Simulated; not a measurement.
**Molecular dynamics, with input and output: AlSiNH3ClO**

The run: molecular dynamics of AlSiNH3ClO, SMILES O[SiH]1[NH][Al]1[Cl]. Method and program: RKS revPBE/def2-SVP.

The geometry comes from this level: PBE0-D4/def2-TZVP. Figures and captions count atoms from 1; the log counts them from 0 in places.

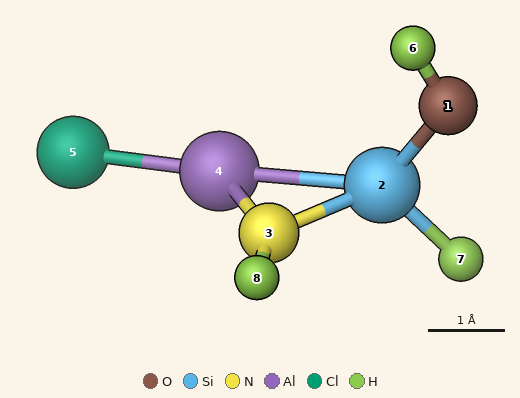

The starting structure (ball-and-stick view, seen at a tilt; atoms are numbered from 1 in the order of the input). Sticks mark near contacts.

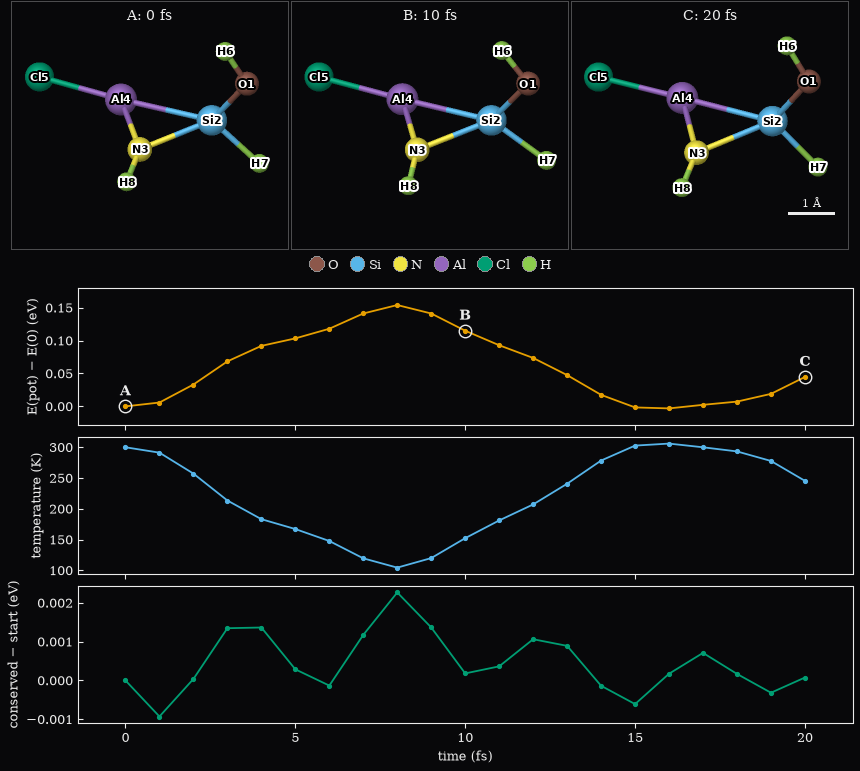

Frames of the molecular dynamics (ball-and-stick, seen at a tilt) above the curves, on which the letters mark them. The trajectory kept here has 21 frames over 20 fs. The temperature starts at 300 K, ranges from 104 to 306 K and averages 253 K over the second half. The potential energy ends 0.045 eV above its first value. The conserved quantity stays within 0.0032 eV. After an unweighted best fit of the last frame on the first, the root-mean-square displacement is 0.10 Å, and H8 has moved furthest (0.16 Å).

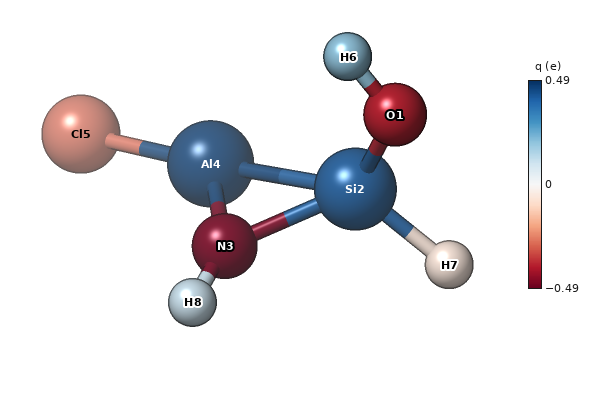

Mulliken charges, as the colour of each atom (ball-and-stick view, seen at a tilt; atoms are numbered from 1 in the order of the input). By element: O −0.38, Si +0.42, N −0.46, Al +0.46, Cl −0.28 and H −0.06 to +0.19 e.

The input that produced these results follows, with the program's output.

The input:
```yaml
crystal:
  periodic: [false, false, false]
  atoms:
    - {symbol: O, position_ang: [-0.077180, 1.389742, 1.602578]}
    - {symbol: Si, position_ang: [0.521662, 0.703143, 0.233227]}
    - {symbol: N, position_ang: [0.296317, -1.011373, -0.015297]}
    - {symbol: Al, position_ang: [-0.577283, -0.415617, -1.449027]}
    - {symbol: Cl, position_ang: [-1.635171, -1.370389, -2.977627]}
    - {symbol: H, position_ang: [-1.000475, 1.224000, 1.801820]}
    - {symbol: H, position_ang: [1.913175, 1.218717, 0.231841]}
    - {symbol: H, position_ang: [0.651155, -1.795222, 0.516785]}
basis:
  gaussian: {orbitals: def2-SVP}
hamiltonian: {xc: {name: revPBE}}
md: {timestep: 1 fs, n_steps: 20, ensemble: nvt_nose_hoover, temperature: 300, initial_velocities: maxwell_boltzmann, seed: 455}
```

Run as:
```bash
dft run in.yaml --threads 2 --pin off --events-out ev --progress --plain --max-ram 4352MiB
```

What the program printed:
```
Functional definition: revPBE
  name "revPBE"
  cite "Zhang & Yang, Phys. Rev. Lett. 80, 890 (1998) doi:10.1103/PhysRevLett.80.890"
  cite "Perdew, Burke & Ernzerhof, Phys. Rev. Lett. 77, 3865 (1996) doi:10.1103/PhysRevLett.77.3865"
  parameter kappa = 1.245
  parameter beta = 0.06672455060314922
  exchange = pbe_x(kappa = kappa, mu = beta*pi^2/3)
  correlation = pbe_c(beta = beta)
1073 factors; their error is unknown
mean field evaluation 1: about -30554.0071 eV, gradient 8.4e1 eV
mean field evaluation 2: about -30438.1293 eV, gradient 2.0e2 eV
mean field evaluation 4: about -30567.2681 eV, gradient 2.1e1 eV
mean field evaluation 8: about -30568.5277 eV, gradient 1.5e-1 eV
mean field evaluation 16: about -30568.4558 eV, gradient 9.1e-4 eV
mean field -30568.45576107 eV, -1123.3700291758 hartree, gradient 5.2e-5 eV, S^2 0.000000; 0 other end points of the search recorded, 0 dependent functions left out
the calculation of the forces begins
reference -30568.45580778 eV, -1123.3700308924 hartree; 31, 31 occupied and 66, 66 virtual orbitals, 1073 factors
md step     0: t =     0.00 fs  T =   300.0 K  F+E_penalty+E_count = -30568.45576107 eV  E_kin = 0.232668 eV  conserved = -30568.22309307 eV  (28 SCF iters)
these checks for a lower state are left out or cut short: starts, cluster_reference, orbital_swaps, neighbouring_geometries, increment
1073 factors; their error is unknown
mean field -30568.44990287 eV, -1123.3698138909 hartree, gradient 1.6e-5 eV, S^2 0.000000; 0 other end points of the search recorded, 0 dependent functions left out
[... from here on the field's lines of each further geometry are left out, up to the last ...]
md step     1: t =     1.00 fs  T =   291.2 K  F+E_penalty+E_count = -30568.44990287 eV  E_kin = 0.225881 eV  conserved = -30568.22402226 eV  (30 SCF iters)
md step     2: t =     2.00 fs  T =   257.2 K  F+E_penalty+E_count = -30568.42252403 eV  E_kin = 0.199472 eV  conserved = -30568.22305360 eV  (30 SCF iters)
md step     3: t =     3.00 fs  T =   213.5 K  F+E_penalty+E_count = -30568.38733102 eV  E_kin = 0.165593 eV  conserved = -30568.22174645 eV  (30 SCF iters)
md step     4: t =     4.00 fs  T =   183.2 K  F+E_penalty+E_count = -30568.36376839 eV  E_kin = 0.142063 eV  conserved = -30568.22172842 eV  (30 SCF iters)
md step     5: t =     5.00 fs  T =   167.1 K  F+E_penalty+E_count = -30568.35238086 eV  E_kin = 0.129621 eV  conserved = -30568.22280622 eV  (30 SCF iters)
md step     6: t =     6.00 fs  T =   147.7 K  F+E_penalty+E_count = -30568.33771525 eV  E_kin = 0.114568 eV  conserved = -30568.22322487 eV  (30 SCF iters)
md step     7: t =     7.00 fs  T =   119.6 K  F+E_penalty+E_count = -30568.31452923 eV  E_kin = 0.092726 eV  conserved = -30568.22191842 eV  (30 SCF iters)
md step     8: t =     8.00 fs  T =   104.5 K  F+E_penalty+E_count = -30568.30167999 eV  E_kin = 0.081012 eV  conserved = -30568.22082496 eV  (30 SCF iters)
md step     9: t =     9.00 fs  T =   120.0 K  F+E_penalty+E_count = -30568.31455516 eV  E_kin = 0.093038 eV  conserved = -30568.22172738 eV  (30 SCF iters)
md step    10: t =    10.00 fs  T =   152.3 K  F+E_penalty+E_count = -30568.34075773 eV  E_kin = 0.118135 eV  conserved = -30568.22291065 eV  (30 SCF iters)
md step    11: t =    11.00 fs  T =   181.1 K  F+E_penalty+E_count = -30568.36281090 eV  E_kin = 0.140477 eV  conserved = -30568.22272907 eV  (30 SCF iters)
md step    12: t =    12.00 fs  T =   207.1 K  F+E_penalty+E_count = -30568.38213569 eV  E_kin = 0.160638 eV  conserved = -30568.22202973 eV  (30 SCF iters)
md step    13: t =    13.00 fs  T =   240.8 K  F+E_penalty+E_count = -30568.40821894 eV  E_kin = 0.186719 eV  conserved = -30568.22220108 eV  (30 SCF iters)
md step    14: t =    14.00 fs  T =   278.4 K  F+E_penalty+E_count = -30568.43825771 eV  E_kin = 0.215932 eV  conserved = -30568.22323049 eV  (30 SCF iters)
md step    15: t =    15.00 fs  T =   302.7 K  F+E_penalty+E_count = -30568.45734151 eV  E_kin = 0.234776 eV  conserved = -30568.22370228 eV  (30 SCF iters)
md step    16: t =    16.00 fs  T =   306.0 K  F+E_penalty+E_count = -30568.45884380 eV  E_kin = 0.237306 eV  conserved = -30568.22291851 eV  (30 SCF iters)
md step    17: t =    17.00 fs  T =   300.0 K  F+E_penalty+E_count = -30568.45340255 eV  E_kin = 0.232643 eV  conserved = -30568.22238157 eV  (30 SCF iters)
md step    18: t =    18.00 fs  T =   293.3 K  F+E_penalty+E_count = -30568.44850775 eV  E_kin = 0.227444 eV  conserved = -30568.22292358 eV  (30 SCF iters)
md step    19: t =    19.00 fs  T =   277.8 K  F+E_penalty+E_count = -30568.43673581 eV  E_kin = 0.215416 eV  conserved = -30568.22340939 eV  (30 SCF iters)
the calculation of the forces begins
reference -30568.41111652 eV, -1123.3683885190 hartree; 31, 31 occupied and 66, 66 virtual orbitals, 1073 factors
1073 factors; their error is unknown
mean field evaluation 192: about -30568.4841 eV, gradient 4.5e-2 eV
mean field -30568.41106891 eV, -1123.3683867694 hartree, gradient 1.9e-5 eV, S^2 0.000000; 1 other end points of the search recorded, 0 dependent functions left out
the calculation of the forces begins
reference -30568.41111652 eV, -1123.3683885190 hartree; 31, 31 occupied and 66, 66 virtual orbitals, 1073 factors
md step    20: t =    20.00 fs  T =   245.4 K  F+E_penalty+E_count = -30568.41106891 eV  E_kin = 0.190356 eV  conserved = -30568.22301695 eV  (29 SCF iters)
Total energy: -30568.41111652 eV, -1123.3683885190 hartree
Atom 0 at    -0.107775     1.437736     1.652529 Å, force    -0.166169    -0.293554    -0.578111 eV/Å
Atom 1 at     0.545886     0.709160     0.226968 Å, force    -0.363509    -0.714503     1.046675 eV/Å
Atom 2 at     0.318386    -1.113397    -0.018511 Å, force    -0.372705     1.598707    -0.746028 eV/Å
Atom 3 at    -0.591425    -0.370309    -1.452616 Å, force     0.201972    -0.895428     0.345320 eV/Å
Atom 4 at    -1.640041    -1.388448    -2.987234 Å, force    -0.088340     0.086891    -0.129490 eV/Å
Atom 5 at    -1.085390     1.328437     1.785181 Å, force     0.867441    -0.016516    -0.264079 eV/Å
Atom 6 at     1.980005     1.164212     0.179861 Å, force    -0.106459     0.171624     0.187468 eV/Å
Atom 7 at     0.723062    -1.934505     0.445549 Å, force     0.027770     0.062779     0.138245 eV/Å
Dipole moment:    -0.084692    -0.017022     0.115855 e Å
```

Trajectory as extended XYZ (Å, eV, eV/Å), 12 of the 21 frames kept, from step=0 to step=20:
```
8
Properties=species:S:1:pos:R:3:forces:R:3 step=0 time_fs=0.0 energy=-30568.45576 temperature=300.0
O    -0.0772    1.3897    1.6026    0.2233   0.6993   0.9958
Si    0.5217    0.7031    0.2332    0.3856   0.4134  -0.7407
N     0.2963   -1.0114   -0.0153   -0.0211  -0.6835   0.0230
Al   -0.5773   -0.4156   -1.4490   -0.1944   0.3970  -0.3875
Cl   -1.6352   -1.3704   -2.9776   -0.3010  -0.2787  -0.4277
H    -1.0005    1.2240    1.8018   -0.6959  -0.1129   0.1351
H     1.9132    1.2187    0.2318    0.3388   0.1317  -0.0046
H     0.6512   -1.7952    0.5168    0.2647  -0.5663   0.4067
8
Properties=species:S:1:pos:R:3:forces:R:3 step=2 time_fs=2.0 energy=-30568.42252 temperature=257.2
O    -0.0694    1.3924    1.5986   -1.4258   0.4514   1.4303
Si    0.5186    0.7002    0.2336    0.5242   0.4950  -0.7871
N     0.2880   -1.0144   -0.0271    0.7294  -1.5052   0.9834
Al   -0.5737   -0.4111   -1.4413   -0.5567   0.3607  -0.9547
Cl   -1.6353   -1.3721   -2.9780   -0.2096  -0.1853  -0.3055
H    -1.0265    1.2079    1.7615    0.6225   0.1801  -0.0193
H     1.8874    1.2586    0.2916    0.5030   0.0305  -0.1732
H     0.6889   -1.7981    0.5201   -0.1870   0.1728  -0.1740
8
Properties=species:S:1:pos:R:3:forces:R:3 step=4 time_fs=4.0 energy=-30568.36377 temperature=183.2
O    -0.0648    1.3961    1.5980   -1.8719   0.3080   1.4182
Si    0.5163    0.6980    0.2329    0.9002   0.6716  -0.6773
N     0.2816   -1.0214   -0.0363    1.2255  -1.7097   1.5305
Al   -0.5709   -0.4060   -1.4349   -0.8473   0.2908  -1.4045
Cl   -1.6356   -1.3741   -2.9787   -0.1268  -0.0944  -0.1937
H    -1.0318    1.1982    1.7211    0.8153   0.2841   0.0959
H     1.8800    1.2994    0.3447    0.3487  -0.1826  -0.3399
H     0.7201   -1.7957    0.5177   -0.4437   0.4322  -0.4292
8
Properties=species:S:1:pos:R:3:forces:R:3 step=5 time_fs=5.0 energy=-30568.35238 temperature=167.1
O    -0.0642    1.3982    1.5990   -1.4792   0.3159   1.2635
Si    0.5155    0.6972    0.2322    1.1163   0.7731  -0.5651
N     0.2796   -1.0266   -0.0394    1.2399  -1.4227   1.4984
Al   -0.5699   -0.4033   -1.4325   -0.9437   0.2375  -1.5469
Cl   -1.6359   -1.3751   -2.9791   -0.0903  -0.0523  -0.1442
H    -1.0223    1.1973    1.7019    0.3313   0.2226   0.2288
H     1.8819    1.3178    0.3667    0.2077  -0.3067  -0.4194
H     0.7296   -1.7884    0.5106   -0.3820   0.2326  -0.3151
8
Properties=species:S:1:pos:R:3:forces:R:3 step=7 time_fs=7.0 energy=-30568.31453 temperature=119.6
O    -0.0654    1.4031    1.6032   -0.2725   0.3873   0.8806
Si    0.5153    0.6965    0.2303    1.4315   0.9049  -0.2694
N     0.2781   -1.0398   -0.0425    0.8611  -0.3209   0.9556
Al   -0.5690   -0.3977   -1.4292   -1.0287   0.0883  -1.6542
Cl   -1.6364   -1.3772   -2.9801   -0.0314   0.0217  -0.0635
H    -1.0003    1.2009    1.6713   -0.9599   0.0099   0.4498
H     1.8902    1.3446    0.3981   -0.0495  -0.5082  -0.5420
H     0.7396   -1.7708    0.4898    0.0495  -0.5829   0.2430
8
Properties=species:S:1:pos:R:3:forces:R:3 step=9 time_fs=9.0 energy=-30568.31456 temperature=120.0
O    -0.0674    1.4089    1.6095   -0.5158   0.1717   0.6185
Si    0.5170    0.6970    0.2279    1.4425   0.8544   0.0651
N     0.2790   -1.0539   -0.0431    0.6246   0.3665   0.6005
Al   -0.5696   -0.3920   -1.4283   -0.9991  -0.1014  -1.5869
Cl   -1.6370   -1.3793   -2.9812    0.0046   0.0779  -0.0133
H    -1.0106    1.2058    1.6572   -0.6302   0.0858   0.4379
H     1.8970    1.3523    0.4090   -0.1566  -0.5738  -0.5801
H     0.7508   -1.7742    0.4774    0.2300  -0.8811   0.4583
8
Properties=species:S:1:pos:R:3:forces:R:3 step=11 time_fs=11.0 energy=-30568.36281 temperature=181.1
O    -0.0708    1.4151    1.6173   -1.5488  -0.1751   0.3852
Si    0.5206    0.6986    0.2257    1.1304   0.6141   0.3903
N     0.2818   -1.0672   -0.0418    0.9585   0.0453   0.8770
Al   -0.5716   -0.3864   -1.4297   -0.8860  -0.3046  -1.3967
Cl   -1.6375   -1.3812   -2.9822    0.0178   0.1152   0.0059
H    -1.0425    1.2142    1.6596    0.6383   0.3045   0.3193
H     1.8983    1.3384    0.3980   -0.0701  -0.4813  -0.5242
H     0.7690   -1.8084    0.4804   -0.2402  -0.1181  -0.0569
8
Properties=species:S:1:pos:R:3:forces:R:3 step=13 time_fs=13.0 energy=-30568.40822 temperature=240.8
O    -0.0777    1.4209    1.6260   -1.3383  -0.2678   0.0671
Si    0.5258    0.7011    0.2240    0.5939   0.2417   0.6706
N     0.2871   -1.0804   -0.0382    1.0711  -0.0871   0.9055
Al   -0.5748   -0.3812   -1.4330   -0.6888  -0.5077  -1.0686
Cl   -1.6381   -1.3831   -2.9833    0.0132   0.1354   0.0010
H    -1.0532    1.2337    1.6744    0.7430   0.2640   0.2344
H     1.8973    1.3063    0.3670    0.1715  -0.2683  -0.3974
H     0.7784   -1.8477    0.4818   -0.5655   0.4898  -0.4125
8
Properties=species:S:1:pos:R:3:forces:R:3 step=15 time_fs=15.0 energy=-30568.45734 temperature=302.7
O    -0.0877    1.4262    1.6349    0.2101  -0.1337  -0.3288
Si    0.5318    0.7040    0.2232    0.0079  -0.1618   0.8883
N     0.2953   -1.0936   -0.0322    0.5670   0.6138   0.2878
Al   -0.5790   -0.3768   -1.4379   -0.4234  -0.6905  -0.6288
Cl   -1.6386   -1.3848   -2.9844   -0.0046   0.1389  -0.0217
H    -1.0389    1.2627    1.6984   -0.4410  -0.0025   0.2154
H     1.9028    1.2640    0.3208    0.4128  -0.0280  -0.2352
H     0.7677   -1.8704    0.4690   -0.3287   0.2637  -0.1769
8
Properties=species:S:1:pos:R:3:forces:R:3 step=16 time_fs=16.0 energy=-30568.45884 temperature=306.0
O    -0.0927    1.4286    1.6392    0.9137  -0.0826  -0.5095
Si    0.5348    0.7053    0.2233   -0.2242  -0.3386   0.9694
N     0.3001   -1.0998   -0.0288    0.1627   1.1973  -0.1746
Al   -0.5814   -0.3749   -1.4407   -0.2807  -0.7653  -0.3968
Cl   -1.6389   -1.3856   -2.9849   -0.0177   0.1348  -0.0385
H    -1.0348    1.2778    1.7135   -0.9474  -0.1098   0.2034
H     1.9110    1.2419    0.2939    0.4562   0.0652  -0.1509
H     0.7567   -1.8769    0.4591   -0.0628  -0.1011   0.0975
8
Properties=species:S:1:pos:R:3:forces:R:3 step=18 time_fs=18.0 energy=-30568.44851 temperature=293.3
O    -0.1011    1.4334    1.6466    0.7431  -0.1773  -0.6478
Si    0.5406    0.7076    0.2244   -0.4395  -0.5929   1.0582
N     0.3098   -1.1093   -0.0225   -0.4382   2.0300  -0.8532
Al   -0.5864   -0.3720   -1.4467   -0.0133  -0.8660   0.0228
Cl   -1.6394   -1.3871   -2.9860   -0.0507   0.1157  -0.0810
H    -1.0536    1.3048    1.7490   -0.3813  -0.0906   0.0262
H     1.9402    1.2001    0.2366    0.2928   0.1603   0.0175
H     0.7353   -1.8962    0.4445    0.2871  -0.5790   0.4574
8
Properties=species:S:1:pos:R:3:forces:R:3 step=20 time_fs=20.0 energy=-30568.41107 temperature=245.4
O    -0.1078    1.4377    1.6525   -0.1662  -0.2936  -0.5781
Si    0.5459    0.7092    0.2270   -0.3635  -0.7145   1.0467
N     0.3184   -1.1134   -0.0185   -0.3727   1.5987  -0.7460
Al   -0.5914   -0.3703   -1.4526    0.2020  -0.8954   0.3453
Cl   -1.6400   -1.3884   -2.9872   -0.0883   0.0869  -0.1295
H    -1.0854    1.3284    1.7852    0.8674  -0.0165  -0.2641
H     1.9800    1.1642    0.1799   -0.1065   0.1716   0.1875
H     0.7231   -1.9345    0.4455    0.0278   0.0628   0.1382
```

Key numbers:

| quantity | value |
| --- | --- |
| outcome | finished |
| mean temperature over the second half | 253 K |
| trajectory | 20 steps, 20 fs |
| ensemble | nvt_nose_hoover |
| temperature in the input | 300 K |
| time step | 1 fs |
| potential energy (last step) | −30568.4111 eV |
| SCF solution under orbital rotations (last step) | stable |
| largest force (length of the vector) (last step) | 1.803 eV/Å |
| dipole moment (last step) | 0.69 D |
| hardware | 2 threads of AMD EPYC, 15 GiB of memory available, shared host |
| wall time | 25 s (CPU time 47 s) |
| peak memory | 0.42 GiB |

Notes:

So short a trajectory is not equilibrated.
